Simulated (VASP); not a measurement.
# Lattice of PbSe (Clausthalite) across functionals and dispersion corrections, part 2 of 3

Which functional gives the lattice of PbSe (Clausthalite) as experiment finds it, and is a dearer one worth its cost? LASPH is on for some levels and off for others; the table marks which. The start is a cell from a database of measured crystal structures.

VASP 6.6.1, plane waves and PAW; the level of theory is named at each step.

So far. Step 2 (Relaxation with LDA): It ends with forces that vanish by symmetry and a pressure of -0.02 GPa. The volume lies -3.8 % from that of the database's start, which holds the thermal and zero-point expansion of its experiment. LDA is known to overbind. The conventional cell has a = 6.042 Å.

## (3) Relaxation with PBE

This step: PBE; plane waves and PAW (Pb_d, Se) (VASP 6.6.1).

PBE, the usual starting point, adds the gradient of the density.

Contents of INCAR:

```
SYSTEM = PbSe
PREC = Accurate
ENCUT = 520
EDIFF = 1E-06
NELM = 100
ISMEAR = -1
SIGMA = 0.05
LREAL = .FALSE.
ALGO = Normal
GGA = PE
NBANDS = 16
LORBIT = 11
LWAVE = .FALSE.
LCHARG = .FALSE.
KPAR = 2
IBRION = 2
NSW = 60
ISIF = 3
EDIFFG = -0.01
```

Contents of POSCAR:

```
PbSe
1.0
    0.0000000000      3.0606500000      3.0606500000
    3.0606500000      0.0000000000      3.0606500000
    3.0606500000      3.0606500000      0.0000000000
Pb Se
1 1
Direct
    0.0000000000      0.0000000000      0.0000000000
    0.5000000000      0.5000000000      0.5000000000
```

Contents of KPOINTS:

```
Automatic mesh
0
Gamma
6 6 6
0 0 0
```

The projector-augmented-wave data sets are Pb_d and Se (PBE family, release 64).

Command:

```
> mpirun -np 2 vasp_std
```

Output:

```text
[banner, memory and clock lines left out]
running    2 mpi-ranks, on    1 nodes
 distrk:  each k-point on    1 cores,    2 groups
 distr:  one band on    1 cores,    1 groups

 POSCAR found type information on POSCAR PbSe
 POSCAR found :  2 types and       2 ions
 LDA part: xc-table for (Slater+PW92), standard interpolation
 POSCAR, INCAR and KPOINTS ok, starting setup
 FFT: planning ... GRIDC
 FFT: planning ... GRID_SOFT
 FFT: planning ... GRID
 WAVECAR not read
 entering main loop
       N       E                     dE             d eps       ncg     rms          rms(c)
DAV:   1     0.150521995112E+03    0.15052E+03   -0.97100E+03   512   0.129E+03
DAV:   2     0.215114551659E+01   -0.14837E+03   -0.14418E+03   552   0.329E+02
DAV:   3    -0.823501915543E+01   -0.10386E+02   -0.10349E+02   664   0.865E+01
DAV:   4    -0.845894381301E+01   -0.22392E+00   -0.22387E+00   640   0.153E+01
DAV:   5    -0.846773762756E+01   -0.87938E-02   -0.87937E-02   736   0.274E+00    0.277E+00
DAV:   6    -0.818322681196E+01    0.28451E+00   -0.74492E-01   792   0.609E+00    0.158E+00
DAV:   7    -0.817847286239E+01    0.47539E-02   -0.11882E-01   616   0.175E+00    0.866E-01
DAV:   8    -0.818180438341E+01   -0.33315E-02   -0.13163E-02   624   0.129E+00    0.170E-01
DAV:   9    -0.818136224164E+01    0.44214E-03   -0.27623E-03   792   0.526E-01    0.520E-02
DAV:  10    -0.818143252629E+01   -0.70285E-04   -0.21571E-04   632   0.896E-02    0.173E-02
DAV:  11    -0.818143906376E+01   -0.65375E-05   -0.47587E-05   712   0.731E-02    0.683E-03
DAV:  12    -0.818143911775E+01   -0.53998E-07   -0.24843E-06   632   0.124E-02
   1 F= -.81814391E+01 E0= -.81810672E+01  d E =-.818144E+01
 curvature:   0.00 expect dE= 0.000E+00 dE for cont linesearch  0.000E+00
 trial: gam= 0.00000 g(F)=  0.149E-59 g(S)=  0.511E-01 ort = 0.000E+00 (trialstep = 0.100E+01)
 search vector abs. value=  0.511E-01
 bond charge predicted
       N       E                     dE             d eps       ncg     rms          rms(c)
DAV:   1    -0.883912761511E+01   -0.65769E+00   -0.20982E+01   632   0.796E+01    0.423E+00
DAV:   2    -0.829681709933E+01    0.54231E+00   -0.11005E+00   664   0.169E+01    0.161E+00
DAV:   3    -0.819798395981E+01    0.98833E-01   -0.42281E-01   656   0.997E+00    0.281E-01
DAV:   4    -0.819856373002E+01   -0.57977E-03   -0.96282E-03   552   0.988E-01    0.122E-01
DAV:   5    -0.819859503080E+01   -0.31301E-04   -0.22105E-03   680   0.623E-01    0.520E-02
DAV:   6    -0.819853446693E+01    0.60564E-04   -0.30859E-04   672   0.303E-01    0.890E-03
DAV:   7    -0.819853582837E+01   -0.13614E-05   -0.57165E-06   632   0.240E-02    0.403E-03
DAV:   8    -0.819853883786E+01   -0.30095E-05   -0.27093E-06   608   0.166E-02    0.131E-03
DAV:   9    -0.819853887842E+01   -0.40561E-07   -0.39311E-07   408   0.935E-03
   2 F= -.81985389E+01 E0= -.81984488E+01  d E =-.170998E-01
 trial-energy change:   -0.017100  1 .order   -0.018000   -0.051100    0.015100
 step:   0.7569(harm=  0.7719)  dis= 0.00000  next Energy=    -8.200387 (dE=-0.189E-01)
 bond charge predicted
       N       E                     dE             d eps       ncg     rms          rms(c)
DAV:   1    -0.823912178815E+01   -0.40583E-01   -0.11683E+00   632   0.172E+01    0.105E+00
DAV:   2    -0.820575066547E+01    0.33371E-01   -0.64323E-02   664   0.424E+00    0.387E-01
DAV:   3    -0.820026344195E+01    0.54872E-02   -0.23591E-02   664   0.237E+00    0.752E-02
DAV:   4    -0.820034222859E+01   -0.78787E-04   -0.55978E-04   544   0.223E-01    0.274E-02
DAV:   5    -0.820035194739E+01   -0.97188E-05   -0.70926E-05   704   0.108E-01    0.135E-02
DAV:   6    -0.820035352304E+01   -0.15757E-05   -0.59874E-06   616   0.335E-02    0.198E-03
DAV:   7    -0.820035258186E+01    0.94118E-06   -0.39450E-07   352   0.663E-03
   3 F= -.82003526E+01 E0= -.82002267E+01  d E =-.189135E-01
 curvature:  -0.38 expect dE=-0.152E-05 dE for cont linesearch -0.152E-05
 trial: gam=-0.00871 g(F)=  0.140E-59 g(S)=  0.394E-05 ort = 0.449E-03 (trialstep = 0.951E+00)
 search vector abs. value=  0.404E-09
 reached required accuracy - stopping structural energy minimisation
```

Wall time 16 s (2 MPI ranks of Intel Xeon Platinum 8488C (Sapphire Rapids), shared host); peak memory 0.36 GiB; 30 s of CPU time.

OUTCAR, selected parts (step 3):

```text
The static configuration has the point symmetry O_h .

 Found     16 irreducible k-points:

   NELECT =      20.0000    total number of electrons

 E-fermi :   4.6985

 k-point     1 :       0.0000    0.0000    0.0000
  band No.  band energies     occupation
    ...
      6      -8.7046      2.00000
      7      -1.8600      2.00000
      8       2.8388      2.00000
      9       2.8388      2.00000
     10       2.8388      2.00000
     11       9.1244      0.00000
     12       9.1244      0.00000
     13       9.1244      0.00000
     14      11.1283      0.00000
     15      11.1283      0.00000
    ...

 k-point     2 :       0.1667    0.0000    0.0000
  band No.  band energies     occupation
    ...
      6      -8.5146      2.00000
      7      -2.4205      2.00000
      8       2.9061      2.00000
      9       2.9061      2.00000
     10       3.2137      2.00000
     11       7.6273      0.00000
     12       8.1570      0.00000
     13       8.1570      0.00000
     14      10.9215      0.00000
     15      11.6832      0.00000
    ...

  Total        0.0073812      0.0073812      0.0073812      0.0000000      0.0000000     -0.0000000
  in kB        0.1970284      0.1970284      0.1970284      0.0000000      0.0000000     -0.0000000
  external PRESSURE =       0.1970284 kB  Pullay stress =       0.0000000 kB

  energy-cutoff  :      520.00
  volume of cell :       60.02
      direct lattice vectors                 reciprocal lattice vectors
     0.000000000  3.107606728  3.107606728    -0.160895520  0.160895520  0.160895520
     3.107606728  0.000000000  3.107606728     0.160895520 -0.160895520  0.160895520
     3.107606728  3.107606728 -0.000000000     0.160895520  0.160895520 -0.160895520

 POSITION                                       TOTAL-FORCE (eV/Angst)
 -----------------------------------------------------------------------------------
      0.00000      0.00000      0.00000        -0.000000      0.000000     -0.000000
      3.10761      3.10761      3.10761         0.000000     -0.000000      0.000000
 -----------------------------------------------------------------------------------
    total drift:                                0.000000     -0.000000     -0.000000

  FREE ENERGIE OF THE ION-ELECTRON SYSTEM (eV)
  ---------------------------------------------------
  free  energy   TOTEN  =        -8.2003525819 eV

  energy  without entropy=       -8.2001008657  energy(sigma->0) =       -8.20022672

 total charge
# of ion       s       p       d       tot
------------------------------------------
    1        1.477   0.512   9.837  11.826
    2        1.466   2.321   0.015   3.801
--------------------------------------------------
tot          2.942   2.833   9.852  15.627

[... 8 parts as in an earlier step ...]

[... 5 further parts left out ...]
```

The steps of the relaxation:

| step | energy less that of the first step (eV) | largest force (eV/Å) | pressure (GPa) | volume (Å³) |
| --- | --- | --- | --- | --- |
| 1 | 0.0000 | 0.0000 | 2.35 | 57.34 |
| 2 | -0.0171 | 0.0000 | -0.65 | 60.90 |
| 3 | -0.0189 | 0.0000 | 0.02 | 60.02 |

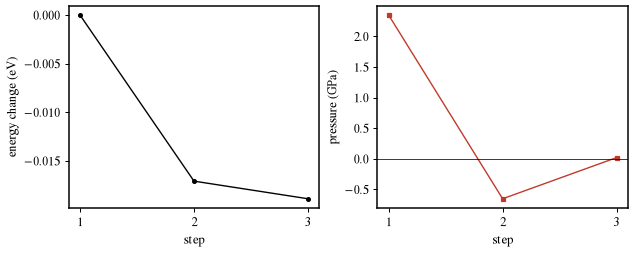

Energy and pressure along the relaxation.

| conventional cell, symmetrised | before | after | change |
| --- | --- | --- | --- |
| a (Å) | 6.121 | 6.215 | +1.5 % |
| b (Å) | 6.121 | 6.215 | +1.5 % |
| c (Å) | 6.121 | 6.215 | +1.5 % |
| volume (Å³/atom) | 28.67 | 30.01 | +4.7 % |

The relaxed structure:

```xyz
2
Lattice="0.0000 3.1076 3.1076 3.1076 0.0000 3.1076 3.1076 3.1076 0.0000" Properties=species:S:1:pos:R:3 pbc="T T T"
Pb    0.0000    0.0000    0.0000
Se    3.1076    3.1076    3.1076
```

Numbers from this step:

| Property | Result |
| --- | --- |
| free energy (TOTEN) | -8.200 eV |
| energy at zero smearing | -8.200 eV |
| Fermi energy | 4.699 eV |
| pressure | 0.01970 GPa |
| SCF cycles over all ionic steps | 28 |
| gap on the k-mesh | 0.4356 eV |
| least direct gap on the k-mesh | 0.4356 eV |

It ends at 30.01 Å³/atom, +4.7 % from the start, with 0.02 GPa left. The conventional cell has a = 6.215 Å.

## (4) Relaxation with r2SCAN + rVV10

This step: r2SCAN with rVV10; plane waves and PAW (Pb_d, Se) (VASP 6.6.1).

r2SCAN adds the kinetic-energy density, costs more than a GGA and is run with LASPH. LUSE_VDW switches on a nonlocal correlation term for dispersion.

INCAR, as its differences from that of step 3:

```diff
@@ -9,3 +9,8 @@
 ALGO = Normal
-GGA = PE
+METAGGA = R2SCAN
+LUSE_VDW = .TRUE.
+IVDW_NL = 2
+BPARAM = 11.95
+CPARAM = 0.0093
+LASPH = .TRUE.
 NBANDS = 16
```

POSCAR is that of step 3.

KPOINTS is that of step 3.

Command:

```
> mpirun -np 2 vasp_std
```

Output:

```text
[banner, memory and clock lines left out]
running    2 mpi-ranks, on    1 nodes
[...]
|                                                                             |
|               ----> ADVICE to this user running VASP <----                  |
|                                                                             |
|     You have switched on vdW-DFT.                                           |
|     This routine was written and supplied by Jiri Klimes. We recommend      |
|     that you carefully read and cite the following publications:            |
|       J. Klimes, D.R. Bowler, A. Michelides                                 |
|          J. Phys.: Cond Matt. 22 022201 (2010)                              |
|       J. Klimes, D.R. Bowler, A. Michelides                                 |
|          Phys. Rev. B. 83, 195131 (2011)                                    |
|     and references therein.                                                 |
|                                                                             |

[...]
DAV:   2    -0.714163826553E+02    0.37054E-02   -0.77041E-03   664   0.149E+00    0.135E-01
Total rVV10 correction in eV:      0.5219245    22.7561794
Total rVV10 correction in eV:      0.5219245    22.7561794
DAV:   3    -0.714158079271E+02    0.57473E-03   -0.25349E-03   640   0.838E-01    0.263E-02
Total rVV10 correction in eV:      0.5218784    22.7561794
Total rVV10 correction in eV:      0.5218784    22.7561794
DAV:   4    -0.714158223799E+02   -0.14453E-04   -0.55854E-05   560   0.657E-02    0.194E-02
Total rVV10 correction in eV:      0.5217819    22.7561794
Total rVV10 correction in eV:      0.5217819    22.7561794
DAV:   5    -0.714158323465E+02   -0.99666E-05   -0.17379E-05   584   0.392E-02    0.446E-03
Total rVV10 correction in eV:      0.5217870    22.7561794
Total rVV10 correction in eV:      0.5217870    22.7561794
DAV:   6    -0.714158317717E+02    0.57480E-06   -0.22570E-06   552   0.150E-02
Total rVV10 correction in eV:      0.5217668    22.7561794
Total rVV10 correction in eV:      0.5217668    22.7561794
Total rVV10 correction in eV:      0.5217767    22.7561794
Total rVV10 correction in eV:      0.5217767    22.7561794
   3 F= -.71415832E+02 E0= -.71415794E+02  d E =-.143323E-02
[...]
reached required accuracy - stopping structural energy minimisation
```

Run time: 3.1 min. Hardware: 2 MPI ranks; peak memory 0.64 GiB; 6.1 min of CPU time.

Parts of OUTCAR (step 4):

```text
  Total       -0.0052178     -0.0052178     -0.0052178      0.0000000      0.0000000     -0.0000000
  in kB       -0.1440443     -0.1440443     -0.1440443      0.0000000      0.0000000     -0.0000000
  external PRESSURE =      -0.1440443 kB  Pullay stress =       0.0000000 kB

 POSITION                                       TOTAL-FORCE (eV/Angst)
 -----------------------------------------------------------------------------------
      0.00000      0.00000      0.00000         0.000000      0.000000      0.000000
      3.07297      3.07297      3.07297        -0.000000      0.000000     -0.000000
 -----------------------------------------------------------------------------------
    total drift:                                0.000000     -0.000000     -0.000000

  FREE ENERGIE OF THE ION-ELECTRON SYSTEM (eV)
  ---------------------------------------------------
  free  energy   TOTEN  =       -71.4158317717 eV

  energy  without entropy=      -71.4157556384  energy(sigma->0) =      -71.41579371

[... 2 parts as in an earlier step ...]

[... 2 further parts left out ...]
[key lines of the parts left out:]
E-fermi :   5.0345
```

The PAW data sets were made with PBE, which is usual practice but a small mismatch for other functionals.

Relaxation path:

| step | energy less that of the first step (eV) | largest force (eV/Å) | pressure (GPa) | volume (Å³) |
| --- | --- | --- | --- | --- |
| 1 | 0.0000 | 0.0000 | 0.66 | 57.34 |
| 2 | -0.0012 | 0.0000 | -0.28 | 58.33 |
| 3 | -0.0014 | 0.0000 | -0.01 | 58.04 |

| conventional cell, symmetrised | before | after | change |
| --- | --- | --- | --- |
| a (Å) | 6.121 | 6.146 | +0.4 % |
| b (Å) | 6.121 | 6.146 | +0.4 % |
| c (Å) | 6.121 | 6.146 | +0.4 % |
| volume (Å³/atom) | 28.67 | 29.02 | +1.2 % |

The relaxed structure:

```
Pb Se
1.0
     0.00000    3.07297    3.07297
     3.07297    0.00000    3.07297
     3.07297    3.07297    0.00000
Pb Se
1 1
Direct
  0.00000 0.00000 0.00000
  0.50000 0.50000 0.50000
```

It ends at 29.02 Å³/atom, +1.2 % from the start, with -0.01 GPa left. The conventional cell has a = 6.146 Å.

## (5) Relaxation with optB86b-vdW

This step: optB86b-vdW; plane waves and PAW (Pb_d, Se) (VASP 6.6.1).

optB86b-vdW pairs nonlocal correlation with a less repulsive exchange of B86b form.

INCAR, as its differences from that of step 4:

```diff
@@ -9,7 +9,7 @@
 ALGO = Normal
-METAGGA = R2SCAN
+GGA = MK
+AGGAC = 0
 LUSE_VDW = .TRUE.
-IVDW_NL = 2
-BPARAM = 11.95
-CPARAM = 0.0093
+PARAM1 = 0.1234
+PARAM2 = 1
 LASPH = .TRUE.
```

POSCAR is that of step 4.

KPOINTS is that of step 4.

Command:

```
> mpirun -np 2 vasp_std
```

Output:

```text
[banner, memory and clock lines left out]
running    2 mpi-ranks, on    1 nodes
[...]
[... a notice as in an earlier step ...]

 [... a notice as in an earlier step ...]

 LDA part: xc-table for (Slater+PW92), standard interpolation
 POSCAR, INCAR and KPOINTS ok, starting setup
[...]
entering main loop
       N       E                     dE             d eps       ncg     rms          rms(c)
DAV:   1     0.155324490920E+03    0.15532E+03   -0.97080E+03   512   0.129E+03
DAV:   2     0.676975575051E+01   -0.14855E+03   -0.14436E+03   552   0.329E+02
DAV:   3    -0.361812850921E+01   -0.10388E+02   -0.10350E+02   672   0.864E+01
DAV:   4    -0.384168100715E+01   -0.22355E+00   -0.22350E+00   648   0.153E+01
[...]
DAV:  10    -0.356139244250E+01   -0.69513E-04   -0.21456E-04   616   0.925E-02    0.161E-02
DAV:  11    -0.356139944787E+01   -0.70054E-05   -0.39244E-05   712   0.668E-02    0.673E-03
DAV:  12    -0.356139947298E+01   -0.25111E-07   -0.18705E-06   608   0.119E-02
[...]
DAV:   5    -0.356393797562E+01   -0.42129E-05   -0.30759E-04   696   0.242E-01    0.217E-02
DAV:   6    -0.356393037859E+01    0.75970E-05   -0.39424E-05   664   0.107E-01    0.331E-03
DAV:   7    -0.356393101086E+01   -0.63227E-06   -0.16251E-06   584   0.168E-02
   2 F= -.35639310E+01 E0= -.35637087E+01  d E =-.253154E-02
 trial-energy change:   -0.002532  1 .order   -0.002442   -0.007832    0.002949
 step:   0.7362(harm=  0.7265)  dis= 0.00000  next Energy=    -3.564318 (dE=-0.292E-02)
[...]
N       E                     dE             d eps       ncg     rms          rms(c)
DAV:   1    -0.357147880850E+01   -0.75484E-02   -0.21616E-01   640   0.756E+00    0.454E-01
DAV:   2    -0.356527587005E+01    0.62029E-02   -0.12131E-02   664   0.186E+00    0.166E-01
DAV:   3    -0.356426849454E+01    0.10074E-02   -0.43663E-03   664   0.103E+00    0.311E-02
DAV:   4    -0.356428324757E+01   -0.14753E-04   -0.10664E-04   528   0.102E-01    0.113E-02
DAV:   5    -0.356428519051E+01   -0.19429E-05   -0.15301E-05   704   0.524E-02    0.549E-03
DAV:   6    -0.356428511527E+01    0.75245E-07   -0.11520E-06   328   0.174E-02
   3 F= -.35642851E+01 E0= -.35640287E+01  d E =-.288564E-02
[...]
reached required accuracy - stopping structural energy minimisation
```

The job ended after 2.2 min (2 MPI ranks; peak memory 0.76 GiB).

OUTCAR, selected parts (step 5):

```text
  Total        0.0016188      0.0016188      0.0016188     -0.0000000      0.0000000      0.0000000
  in kB        0.0444470      0.0444470      0.0444470     -0.0000000      0.0000000      0.0000000
  external PRESSURE =       0.0444470 kB  Pullay stress =       0.0000000 kB

 POSITION                                       TOTAL-FORCE (eV/Angst)
 -----------------------------------------------------------------------------------
      0.00000      0.00000      0.00000         0.000000     -0.000000      0.000000
      3.07853      3.07853      3.07853        -0.000000      0.000000     -0.000000
 -----------------------------------------------------------------------------------
    total drift:                                0.000000     -0.000000     -0.000000

  FREE ENERGIE OF THE ION-ELECTRON SYSTEM (eV)
  ---------------------------------------------------
  free  energy   TOTEN  =        -3.5642851153 eV

  energy  without entropy=       -3.5637722723  energy(sigma->0) =       -3.56402869

[... 2 parts as in an earlier step ...]

[... 2 further parts left out ...]
[key lines of the parts left out:]
E-fermi :   4.8952
```

Relaxation path:

| step | energy less that of the first step (eV) | largest force (eV/Å) | pressure (GPa) | volume (Å³) |
| --- | --- | --- | --- | --- |
| 1 | 0.0000 | 0.0000 | 0.92 | 57.34 |
| 2 | -0.0025 | 0.0000 | -0.34 | 58.72 |
| 3 | -0.0029 | 0.0000 | 0.00 | 58.35 |

| conventional cell, symmetrised | before | after | change |
| --- | --- | --- | --- |
| a (Å) | 6.121 | 6.157 | +0.6 % |
| b (Å) | 6.121 | 6.157 | +0.6 % |
| c (Å) | 6.121 | 6.157 | +0.6 % |
| volume (Å³/atom) | 28.67 | 29.18 | +1.8 % |

Final coordinates:

```xyz
2
Lattice="0.0000 3.0785 3.0785 3.0785 0.0000 3.0785 3.0785 3.0785 0.0000" Properties=species:S:1:pos:R:3 pbc="T T T"
Pb    0.0000    0.0000    0.0000
Se    3.0785    3.0785    3.0785
```

It ends at 29.18 Å³/atom, +1.8 % from the start, with 0.00 GPa left. The conventional cell has a = 6.157 Å.

(Part 2 of 3 ends here.)

[Lines on the potential files, build, host, timing and source positions are cut from VASP's logs without a mark.]

[Logs are printed without paths, hosts, clocks, repeated set-up lines and the standing remarks that a program may print on its own settings, such as how far it seeks lower states.]

[Hosts, paths, dates, database ids (printed as entryN), source tags and the programs' standing remarks are cut or masked in the printed files.]

[A measured line is paired with the nearest computed mode of its activity, which favours agreement.]

[In band tables of VASP the shares of atoms and orbitals are scaled to a sum of 1 inside the atoms' spheres.]
